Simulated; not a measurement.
# The band structure of HfO₂ by LDA and PBEsol

HfO₂ (space group P4₂/nmc, No. 137); a = 3.558 Å and c = 5.172 Å. The same cell and path were run with LDA and PBEsol. Each set has its zero at its own valence-band top.

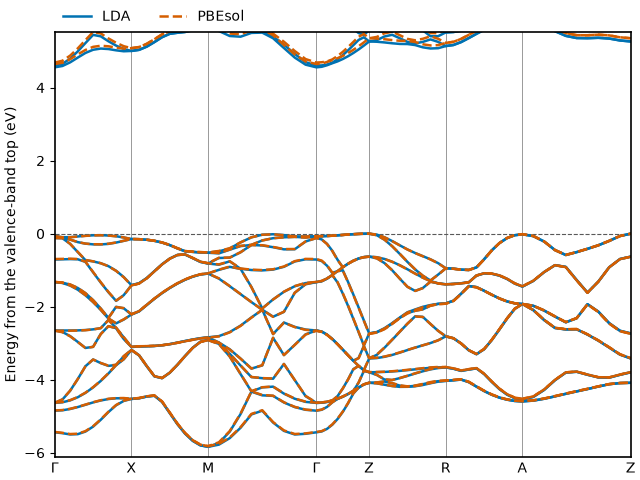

| functional | gap on the path (eV) | smallest vertical gap (eV) | valence top | conduction bottom |
| --- | --- | --- | --- | --- |
| LDA | 4.55 | 4.63 | Z | Γ |
| PBEsol | 4.64 | 4.72 | Z | Γ |

PBEsol gives the widest gap on this path, 4.64 eV, and LDA the narrowest, 4.55 eV: 0.09 eV apart. Both band edges stay at the same points. No spin–orbit coupling is included, which for Hf changes the bands noticeably. Pure HfO₂ takes this form only at high temperature.

Values given without a source come from calculations.

Wall times of the underlying runs (SCF, bands and DOS, HfO2, 6 atoms, k-mesh 8×8×6, cutoff 420 eV, dense mesh 12×12×8), all on 4 threads of Intel Xeon Platinum 8375C at 2.90GHz (Ice Lake), shared host:

| level | wall time |
| --- | --- |
| PBEsol | 12 s |
| LDA | 8.5 s |
